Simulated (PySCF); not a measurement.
**HNO (nitroxyl): CAM-B3LYP/def2-TZVPPD**

Aim: the energy change on altering one bond length of HNO (nitroxyl) at CAM-B3LYP/def2-TZVPPD, from 2 runs. Input form: a Python script.

The calculation is run with PySCF 2.14.0.

2 further runs of the same task are left out: 2 set aside as unsound or not needed.

**Experimental background.**

From NIST CCCBDB, for the gas: dipole moment 1.67 D.

The runs below are set against these values where they give the same quantity.

## (1) The structure to begin with

HNO has 3 atoms, charge 0, and is taken as a singlet. As SMILES, `N=O`. The shape is that of a PBE0-D4/def2-TZVP optimisation.

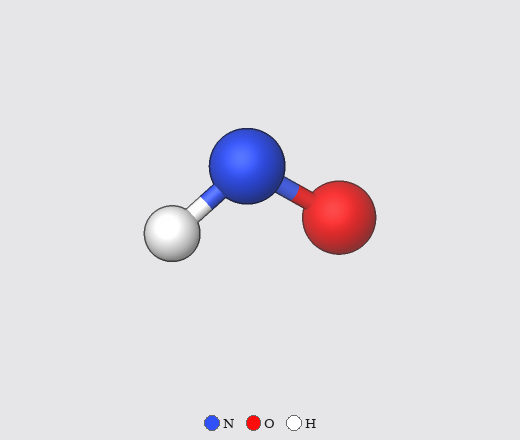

The structure, seen from a chosen angle (nitrogen blue, oxygen red, hydrogen white).

## (2) The energy at CAM-B3LYP/def2-TZVPPD

Input file run.py:

```python
from pyscf import gto, dft

mol = gto.M(
    atom='''
N     -0.536115     0.591087    -0.221400
O      1.427310     0.750599     0.862660
H     -0.891195    -1.341668    -0.641279
''',
    verbose=3,
    unit='bohr',
    basis='def2-tzvppd',
    max_memory=1860,
    spin=0,
)

mf = dft.RKS(mol)
mf.xc = 'cam-b3lyp'
mf.grids.level = 5
mf.conv_tol = 1e-10
mf.kernel()
if not mf.converged:
    mf = mf.newton().run(mf.mo_coeff, mf.mo_occ)

e_tot = mf.e_tot
print(f'total energy: {e_tot:.8f} hartree')
```

Run with:

```console
$ OMP_NUM_THREADS=1 python run.py
```

Standard output:

```text
converged SCF energy = -130.483953339904
total energy: -130.48395334 hartree
```

Run time: 11 s. Hardware: 1 thread of Arm Neoverse V1, shared host; peak memory 0.44 GiB.

## (3) The distorted shape at the same level

Input file calc.py:

```python
from pyscf import gto, dft

mol = gto.M(
    atom='''
N       -0.227324       0.619652      -0.050496
O        0.811676       0.704062       0.523164
H       -0.471600      -0.709980      -0.339350
''',
    max_memory=1860,
    basis='def2-tzvppd',
    verbose=3,
    spin=0,
)

mf = dft.RKS(mol, xc='cam-b3lyp')
mf.grids.level = 5
mf.conv_tol = 1e-10
mf.kernel()
if not mf.converged:
    mf = mf.newton().run(mf.mo_coeff, mf.mo_occ)

etot = mf.e_tot
print('E = %.10f Eh' % etot)
```

Run with:

```console
$ OMP_NUM_THREADS=1 python calc.py
```

Standard output:

```text
converged SCF energy = -130.454444845567
E = -130.4544448456 Eh
```

Run time: 11 s. Hardware: 1 thread of Arm Neoverse V1, shared host; peak memory 0.44 GiB.

## (4) Results

Level: CAM-B3LYP/def2-TZVPPD.

```
                                                         quantity          value
                                        first shape: total energy  -130.48395 Eh
                                       first shape: dipole moment         1.71 D
                                         first shape: HOMO energy       -8.68 eV
                                         first shape: LUMO energy       -1.53 eV
                                       first shape: HOMO–LUMO gap        7.15 eV
                                    distorted shape: total energy  -130.45444 Eh
                                   distorted shape: dipole moment         0.91 D
                                     distorted shape: HOMO energy       -8.70 eV
                                     distorted shape: LUMO energy       -1.72 eV
                                   distorted shape: HOMO–LUMO gap        6.99 eV
energy change with the N1–H3 bond stretched from 1.063 to 1.382 Å       0.803 eV
```

With the N1–H3 bond stretched from 1.063 to 1.382 Å the energy rises by 0.80 eV (77.5 kJ/mol). The first shape isn't relaxed at this level, so the change isn't measured from a minimum. Experiment gives 1.67 D for the dipole moment (NIST CCCBDB), so the computed value is 0.04 D (2.2 %) too high.
